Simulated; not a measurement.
Single-point calculation of TiO (part 1 of 2)

TiO (P-62m, 54 atoms in the cell), computed with DFT PBE, scalar-relativistic, plane waves, PAW, no spin polarisation.

The structure derives from a Materials Project entry.

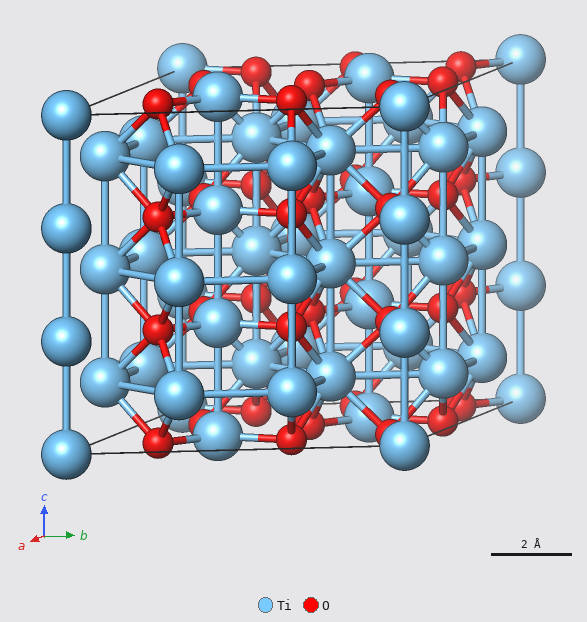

The structure (ball-and-stick view of the cell of the calculation, seen slightly off an axis). An atom can appear more than once, as a periodic image.

## The input
```yaml
crystal:
  lattice:
    - [7.483632, 4.320677, 0.0]
    - [-7.483632, 4.320677, 0.0]
    - [0.0, 0.0, 8.61994]
  atoms:
    - { symbol: Ti, position: [0.0, 0.333333, 0.166667] }
    - { symbol: Ti, position: [0.0, 0.333333, 0.5] }
    - { symbol: Ti, position: [0.0, 0.333333, 0.833333] }
    - { symbol: Ti, position: [0.333333, 0.0, 0.166667] }
    - { symbol: Ti, position: [0.333333, 0.0, 0.5] }
    - { symbol: Ti, position: [0.333333, 0.0, 0.833333] }
    - { symbol: Ti, position: [0.666667, 0.666667, 0.166667] }
    - { symbol: Ti, position: [0.666667, 0.666667, 0.5] }
    - { symbol: Ti, position: [0.666667, 0.666667, 0.833333] }
    - { symbol: Ti, position: [0.0, 0.666667, 0.166667] }
    - { symbol: Ti, position: [0.0, 0.666667, 0.5] }
    - { symbol: Ti, position: [0.0, 0.666667, 0.833333] }
    - { symbol: Ti, position: [0.333333, 0.333333, 0.166667] }
    - { symbol: Ti, position: [0.333333, 0.333333, 0.5] }
    - { symbol: Ti, position: [0.333333, 0.333333, 0.833333] }
    - { symbol: Ti, position: [0.666667, 0.0, 0.166667] }
    - { symbol: Ti, position: [0.666667, 0.0, 0.5] }
    - { symbol: Ti, position: [0.666667, 0.0, 0.833333] }
    - { symbol: Ti, position: [0.0, 0.0, 0.0] }
    - { symbol: Ti, position: [0.0, 0.0, 0.333333] }
    - { symbol: Ti, position: [0.0, 0.0, 0.666667] }
    - { symbol: Ti, position: [0.333333, 0.666667, 0.0] }
    - { symbol: Ti, position: [0.333333, 0.666667, 0.333333] }
    - { symbol: Ti, position: [0.333333, 0.666667, 0.666667] }
    - { symbol: Ti, position: [0.666667, 0.333333, 0.0] }
    - { symbol: Ti, position: [0.666667, 0.333333, 0.333333] }
    - { symbol: Ti, position: [0.666667, 0.333333, 0.666667] }
    - { symbol: O, position: [0.070373, 0.535186, 0.0] }
    - { symbol: O, position: [0.070373, 0.535186, 0.333333] }
    - { symbol: O, position: [0.070373, 0.535186, 0.666667] }
    - { symbol: O, position: [0.403706, 0.201853, 0.0] }
    - { symbol: O, position: [0.403706, 0.201853, 0.333333] }
    - { symbol: O, position: [0.403706, 0.201853, 0.666667] }
    - { symbol: O, position: [0.737039, 0.86852, 0.0] }
    - { symbol: O, position: [0.737039, 0.86852, 0.333333] }
    - { symbol: O, position: [0.737039, 0.86852, 0.666667] }
    - { symbol: O, position: [0.13148, 0.86852, 0.0] }
    - { symbol: O, position: [0.13148, 0.86852, 0.333333] }
    - { symbol: O, position: [0.13148, 0.86852, 0.666667] }
    - { symbol: O, position: [0.464814, 0.535186, 0.0] }
    - { symbol: O, position: [0.464814, 0.535186, 0.333333] }
    - { symbol: O, position: [0.464814, 0.535186, 0.666667] }
    - { symbol: O, position: [0.798147, 0.201853, 0.0] }
    - { symbol: O, position: [0.798147, 0.201853, 0.333333] }
    - { symbol: O, position: [0.798147, 0.201853, 0.666667] }
    - { symbol: O, position: [0.13148, 0.262961, 0.0] }
    - { symbol: O, position: [0.13148, 0.262961, 0.333333] }
    - { symbol: O, position: [0.13148, 0.262961, 0.666667] }
    - { symbol: O, position: [0.464814, 0.929627, 0.0] }
    - { symbol: O, position: [0.464814, 0.929627, 0.333333] }
    - { symbol: O, position: [0.464814, 0.929627, 0.666667] }
    - { symbol: O, position: [0.798147, 0.596294, 0.0] }
    - { symbol: O, position: [0.798147, 0.596294, 0.333333] }
    - { symbol: O, position: [0.798147, 0.596294, 0.666667] }
basis:
  ecutwfc: 420
  fft_grid_basis: typed
kpoints:
  mp_grid: { grid: [3, 3, 2] }
hamiltonian:
  xc: pbe
  pseudopotentials: { kind: paw }
scf:
  occupations: { method: gaussian, width: 0.05 }
output:
  forces: true
  stress: false
  eigenvalues: true
  bader: false
  write_density: true
  volumetric_format: npy
```

Run on 8 threads of Arm Neoverse V2, 24 GiB of memory available, shared host.

Launched with:
```bash
dft run input.yaml --threads 8 --pin off --max-ram 16384MiB --backend cpu --events-out ev --progress --plain --runs-dir out
```

## The program's output
```
Warning: the atoms were moved onto the symmetric positions of the space group found under crystal.symmetry.tolerance 1.0e-5 (fractional; no operation is sought that the atoms, as they stand in a round, miss by more than twice it, and no atom is moved by as much as it), and the run uses the moved positions. Before a round's move an operation carried an atom to 1.15e-5 Å from where it should land, the largest such distance. Atom 22 (counting from 0) moved farthest, by 5.76e-6 Å; the longest move in fractions of the cell, of whichever atom, is 0.05 of the tolerance, in 1 round. To run the atoms as typed, lower crystal.symmetry.tolerance until the operations that they miss are no longer found, or set crystal.symmetry.detect: false (a key that needs symmetry detection or time reversal refuses this as the deck is read). The positions used, in the order of the run's atom list: position: [0.0, 0.3333333333333333, 0.16666666666666666]; position: [0.0, 0.3333333333333333, 0.5]; position: [0.0, 0.3333333333333333, 0.8333333333333333]; position: [0.33333333333333337, 0.0, 0.16666666666666666]; position: [0.33333333333333337, 0.0, 0.5]; position: [0.33333333333333337, 0.0, 0.8333333333333333]; position: [0.6666666666666666, 0.6666666666666666, 0.16666666666666666]; position: [0.6666666666666666, 0.6666666666666666, 0.5]; position: [0.6666666666666666, 0.6666666666666666, 0.8333333333333333]; position: [0.0, 0.6666666666666666, 0.16666666666666666]; position: [0.0, 0.6666666666666666, 0.5]; position: [0.0, 0.6666666666666666, 0.8333333333333333]; position: [0.33333333333333337, 0.3333333333333333, 0.16666666666666666]; position: [0.33333333333333337, 0.3333333333333333, 0.5]; position: [0.33333333333333337, 0.3333333333333333, 0.8333333333333333]; position: [0.6666666666666666, 0.0, 0.16666666666666666]; position: [0.6666666666666666, 0.0, 0.5]; position: [0.6666666666666666, 0.0, 0.8333333333333333]; position: [0.0, 0.0, 0.0]; position: [0.0, 0.0, 0.3333333333333333]; position: [0.0, 0.0, 0.6666666666666666]; position: [0.3333333333333333, 0.6666666666666666, 0.0]; position: [0.3333333333333333, 0.6666666666666666, 0.3333333333333333]; position: [0.3333333333333333, 0.6666666666666666, 0.6666666666666666]; position: [0.6666666666666666, 0.3333333333333333, 0.0]; position: [0.6666666666666666, 0.3333333333333333, 0.3333333333333333]; position: [0.6666666666666666, 0.3333333333333333, 0.6666666666666666]; position: [0.07037266666666667, 0.5351863333333333, 0.0]; position: [0.07037266666666667, 0.5351863333333333, 0.3333333333333333]; position: [0.07037266666666667, 0.5351863333333333, 0.6666666666666666]; position: [0.403706, 0.201853, 0.0]; position: [0.403706, 0.201853, 0.3333333333333333]; position: [0.403706, 0.201853, 0.6666666666666666]; position: [0.7370393333333334, 0.8685196666666667, 0.0]; position: [0.7370393333333334, 0.8685196666666667, 0.3333333333333333]; position: [0.7370393333333334, 0.8685196666666667, 0.6666666666666666]; position: [0.13148033333333334, 0.8685196666666667, 0.0]; position: [0.13148033333333334, 0.8685196666666667, 0.3333333333333333]; position: [0.13148033333333334, 0.8685196666666667, 0.6666666666666666]; position: [0.4648136666666667, 0.5351863333333333, 0.0]; position: [0.4648136666666667, 0.5351863333333333, 0.3333333333333333]; position: [0.4648136666666667, 0.5351863333333333, 0.6666666666666666]; position: [0.798147, 0.201853, 0.0]; position: [0.798147, 0.201853, 0.3333333333333333]; position: [0.798147, 0.201853, 0.6666666666666666]; position: [0.13148033333333334, 0.2629606666666667, 0.0]; position: [0.13148033333333334, 0.2629606666666667, 0.3333333333333333]; position: [0.13148033333333334, 0.2629606666666667, 0.6666666666666666]; position: [0.4648136666666667, 0.9296273333333334, 0.0]; position: [0.4648136666666667, 0.9296273333333334, 0.3333333333333333]; position: [0.4648136666666667, 0.9296273333333334, 0.6666666666666666]; position: [0.798147, 0.596294, 0.0]; position: [0.798147, 0.596294, 0.3333333333333333]; position: [0.798147, 0.596294, 0.6666666666666666]; The lattice was moved too: crystal.lattice keeps the space group found at crystal.symmetry.tolerance 1.0e-5 only nearly: the operation that it misses by the most changes a squared length by the fraction 2.02e-8. The run uses the lattice that is a stretch of the typed one, with no rotation, onto the one that keeps every operation to a double's rounding (on a very oblique basis the stretch itself rounds by more); the deck's lattice vector that moved farthest moved by 5.03e-8 Å. To run the lattice as typed, set crystal.symmetry.tolerance under 2.01e-8, the least fraction by which an operation that the lattice misses changes a squared length (the same key also sets how far an atom may lie from its image, so lowering it can lose operations that the atoms keep only within it), or set crystal.symmetry.detect: false, as for the atoms. crystal.lattice made exact, in Å and degrees: [[7.4836320435471375, 4.320676974858048, 0.0], [-7.4836320435471375, 4.320676974858048, 0.0], [0.0, 0.0, 8.61994]]. Pasted over the deck's crystal.lattice, beside positions in fractional coordinates, it runs the same cell (given as lengths and angles, that cell in the form's own orientation, a rigid turn of the misfit's size from the one run here, for which a checkpoint.post_process_only pass over this run's state can be refused: where this run relaxes nothing, give such a pass this deck's own crystal.lattice, as typed; behind a relaxation, as crystal.lattice, the state's own cell, identity.cell in its checkpoint.json), and a matrix so pasted ends this notice, except on a very skew basis of the lattice, where the rounding of the pasted numbers themselves can read as a misfit: the cell is then moved again, and that move is told again. The lattice as run is in this notice's lattice.as_run_ang field (Run.prep()["deck_notices"] in Python, the deck_notice line of an events file, deck_notices of dft run --dry-run=json, or deck_notices in record.json in the deck's checkpoint.write directory).
Engine: dft, aarch64-unknown-linux-gnu
Pseudopotentials: kind: paw
Pseudopotential: Ti, paw, valence charge 12, recommended cutoff 420 eV (normal), Ti.paw
Pseudopotential: O, paw, valence charge 6, recommended cutoff 420 eV (normal), O.paw
Functional definition: PBE
  parameter kappa = 0.804
  parameter beta = 0.06672455060314922
  exchange = pbe_x(kappa = kappa, mu = beta*pi^2/3)
  correlation = pbe_c(beta = beta)
Crystal: 54 atoms, lattice volume = 557.440 Å³
Basis set: ecut = 420 eV, 10907 PW (Γ), exchange–correlation on 120×120×120 points (8 copies of the dense FFT grid, shifted against one another)
Bands: 297, of which v1, the nominal top of the filled ones, is band 243 counted from 1 (242 counted from 0)
Symmetry: 108 space group operations
Space group: P-62m (ITA 189), of the structure as read, at distance tolerance 8.2e-5 Å
k-points: 6 of 18 (time reversal used)
Non-local potential: Ti, projectors of the file, l = 0: 3, l = 1: 2, l = 2: 3, l = 3: 1
Non-local potential: O, projectors of the file, l = 0: 2, l = 1: 2, l = 2: 1
PAW form: soft (Blöchl's): semilocal exchange-correlation on the pseudo side does not see the compensation charge
PAW one-centre angular grid: Ti, 590 points (default); XC on 64 Gauss nodes
PAW one-centre angular grid: O, 110 points (default); XC on 64 Gauss nodes
Initial density: superposition of atomic densities (neutral atoms: chi_scale 0, normalization atom), corrected by the library's trained network
Initial wavefunctions: pseudopotential atomic-orbital guess
Functional: x = pbe(κ = 0.804, μ = 0.2195149727645171), c = pbe(β = 0.06672455060314922)
SCF iter   1: F=—  HF=-82883.231997 eV  |F-HF|=—  |Δ(HF+E_count)|=         —  Δρ=9.09e-3  dr2=3.64e-1  ethr=1.77e-3  ⟨swp⟩=5.7  Hψ=6801  notcnv=0
preconditioner: auto → Resta (q_TF=auto, 2.667 Å⁻¹)  ε∞=7.8  [insulator: Δε(μ)=0.309 eV  Ē_g=9.915 eV  σ=0.050 eV  W_gap=0.68  n_scr=198 (ndim 8)  ℏωp=25.8 eV  f_vac=0.000  D(μ)=14.57/eV (n_scr^D=82)  ε∞_Penn≈7.8]
SCF iter   2: F=—  HF=-82883.226637 eV  |F-HF|=—  |Δ(HF+E_count)|=   5.36e-3  Δρ=4.51e-3  dr2=7.91e-2  ethr=7.49e-5  ⟨swp⟩=2.0  Hψ=2625  notcnv=0  defer=229
SCF iter   3: F=—  HF=-82883.236834 eV  |F-HF|=—  |Δ(HF+E_count)|=   1.02e-2  Δρ=1.41e-3  dr2=1.04e-2  ethr=1.63e-5  ⟨swp⟩=2.7  Hψ=2403  notcnv=0  defer=133
automatic band count: iteration 3 solves 281 bands in place of 297: the levels show a gap, and the empty bands left out lie too high to hold charge; the band table lists the bands solved (type scf.n_extra_bands for more)
SCF iter   4: F=—  HF=-82883.236963 eV  |F-HF|=—  |Δ(HF+E_count)|=   1.29e-4  Δρ=2.60e-4  dr2=2.87e-4  ethr=2.15e-6  ⟨swp⟩=2.0  Hψ=2196  notcnv=0  defer=133
SCF iter   5: F=—  HF=-82883.236823 eV  |F-HF|=—  |Δ(HF+E_count)|=   1.40e-4  Δρ=5.05e-5  dr2=9.34e-6  ethr=5.91e-8  ⟨swp⟩=2.0  Hψ=2148  notcnv=0  defer=133
SCF iter   6: F=—  HF=-82883.236883 eV  |F-HF|=—  |Δ(HF+E_count)|=   5.95e-5  Δρ=1.40e-5  dr2=7.15e-7  ethr=1.92e-9  ⟨swp⟩=2.0  Hψ=2913  notcnv=0  defer=133
SCF iter   7: F=—  HF=-82883.236883 eV  |F-HF|=—  |Δ(HF+E_count)|=   1.72e-7  Δρ=4.39e-6  dr2=1.19e-7  ethr=2.06e-11  ⟨swp⟩=11.2  Hψ=6725  notcnv=0
SCF iter   8: F=-82883.236883 eV  HF=-82883.236883 eV  |F-HF|=1.75e-10  |Δ(HF+E_count)|=   4.23e-9  Δρ=9.72e-7  dr2=3.89e-9  ethr=2.06e-11  ⟨swp⟩=3.8  Hψ=4659  notcnv=0
SCF 1 converged in 8 iterations: F = -82883.236883 eV  dr2 = 3.89e-9
  greatest PAW one-centre occupation: 0.999 electrons in one spin orbital (limit 2), on the Ti atom at site 17 (counted from 0), in its partial waves of l = 0
SCF converged after 8 iterations
Free energy (F): -82883.236883 eV
Harris-Foulkes:  -82883.236883 eV  (|F-HF|=1.75e-10)
Internal energy: -82883.219047 eV  (E = F + TS)
E sigma→0 (E₀):  -82883.227965 eV
Entropy (-TS):   -0.017836 eV (-0.330 meV/atom)
Fermi energy:    16.112045 eV
--- Per-component energies (eV) ---
  E_band       = -3285.057731
  E_kinetic    = 12181.275755
  E_local      = -27069.451776  (includes V_loc(G=0)·N_el)
  E_nonlocal   = 1494.998565
  E_hartree    = 10785.881565
  E_xc         = -4662.651977
  E_vxc        = -5890.416049  (∫ρ·V_xc dr)
  E_paw        = -32554.118896  (= ΣΔE_a)
  E_vpaw       = -5573.294383  (= ΣTr[D̂ρ^β])
  E_aug_tail   = 0.069120  (compensation charges beyond the density's cutoff)
  E_ewald      = -43059.221403
  E_smearing   = -0.017836  (= −TS)
  E_closure    = -0.000000  (closes the sum)
  Σ components = -82883.236883   (vs F -82883.236883, Δ=0.00e0)
```
